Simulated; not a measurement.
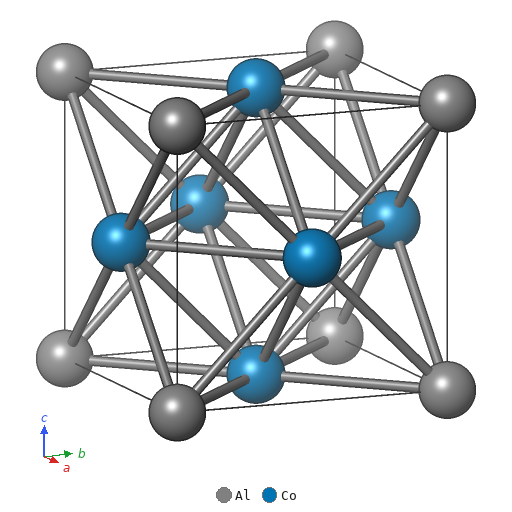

System: AlCo₃, space group Pm-3m (No. 221). The picture shows the cell.

Structure:
```yaml
crystal:
  lattice:
    - [3.57495, 0.00000, 0.00000]
    - [0.00000, 3.57495, 0.00000]
    - [0.00000, 0.00000, 3.57495]
  atoms:
    - { symbol: Al, position: [0.00000, 0.00000, 0.00000] }
    - { symbol: Co, position: [0.50000, 0.50000, 0.00000] }
    - { symbol: Co, position: [0.50000, 0.00000, 0.50000] }
    - { symbol: Co, position: [0.00000, 0.50000, 0.50000] }
```

Computed with an electronic-structure code: several magnetic starts of one crystal ranked at fixed atoms, signs over the magnetic atoms (u up, d down), a propagation vector with a half doubling the cell with reversed moments; plane-wave DFT of a periodic cell. Level: r2SCAN.

- cell charge: 0 e
- exact exchange fraction: 0
- potentials: PAW default
- wave cutoff: 500 eV
- k mesh: 12x12x12
- occupation rule: Gaussian
- occupation width: 0.1 eV

The k mesh is that of the cell as given; doubled cells use half as many points along the doubled vectors; key: 1 = non-magnetic; 2 = ferromagnetic; 3 = parallel large; 4 = ferrimagnetic (signs uud); 5 = antiferromagnetic doubled q=(0 0 1/2); 6 = parallel small.

What does the calculation give for the energy above the lowest of each magnetic start?

Among these starts the lowest is no. 6; the next, no. 5, is 75 meV/atom higher. In rising order: no. 6 (0), no. 5 (75), no. 3 (90), no. 2 (92), no. 4 (126), no. 1 (279), in meV/atom. The largest site moment, in μB, is 0.000 for no. 1, 1.578 for no. 2, 1.574 for no. 3, 1.588 for no. 4, 1.625 for no. 5 and 1.597 for no. 6. The final order is non-magnetic for no. 1, ferromagnetic for no. 2, ferromagnetic for no. 3, ferrimagnetic for no. 4, antiferromagnetic for no. 5 and ferromagnetic for no. 6.

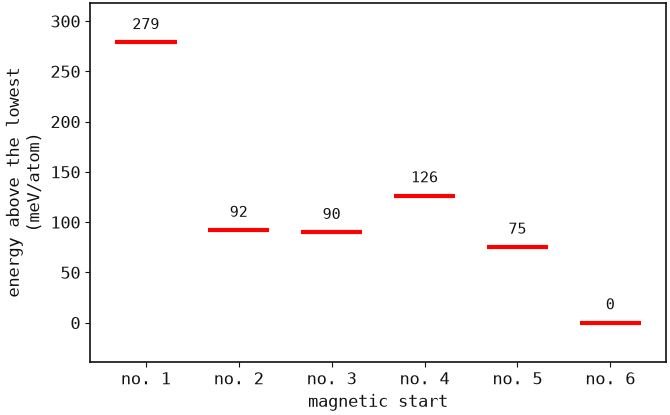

Caveats: not tested for a lower state; the state may not be the lowest.

Run times: 6 timed runs behind this (r2SCAN single point; inputs of 4 to 8 atoms) needed 40 s to 13 min of wall time each (median 3.5 min), on one thread of Intel Xeon at 2.5 GHz (Skylake/Cascade Lake). Launch command: `dft run input.yaml --threads 1 --pin off --max-ram 2560MiB --backend cpu --events-out ev --progress --plain --runs-dir out`. The hosts were shared, so the times are rough. The program was a development build.
